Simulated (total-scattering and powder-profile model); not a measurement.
# Thermal motion in the pair distribution function of CuI

Marshite (CuI) in the cubic space group F4̄3m; a = 6.063 Å. G(r) was computed for X-rays from the same positions with three strengths of thermal motion, and cut at Q = 25 Å⁻¹.

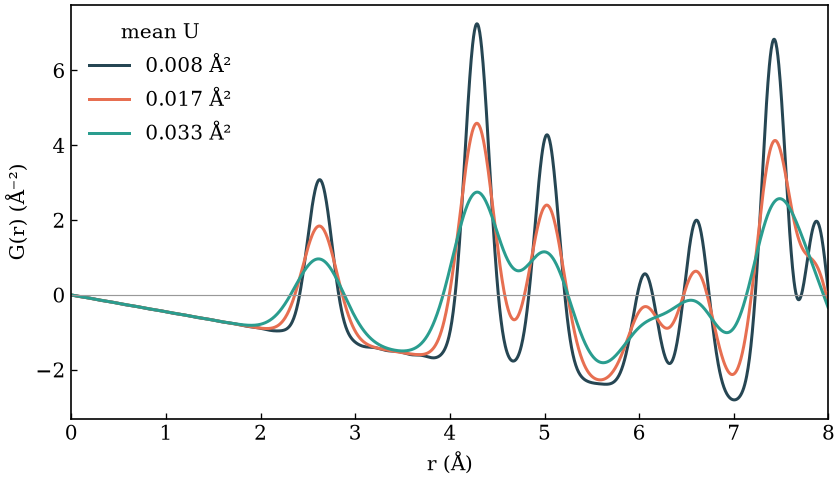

The highest peak shown, at 4.29 Å, sinks from 7.2 to 2.7 Å⁻² as the mean square displacement of the atoms (along one direction) goes from 0.008 to 0.033 Å². A pair's distance spreads by the displacements of both atoms, so its peak has the variance Uᵢ + Uⱼ; the number of pairs, and with it the area, stays. In this model the atoms move independently. Real neighbours move partly together, which keeps the first peaks sharper.
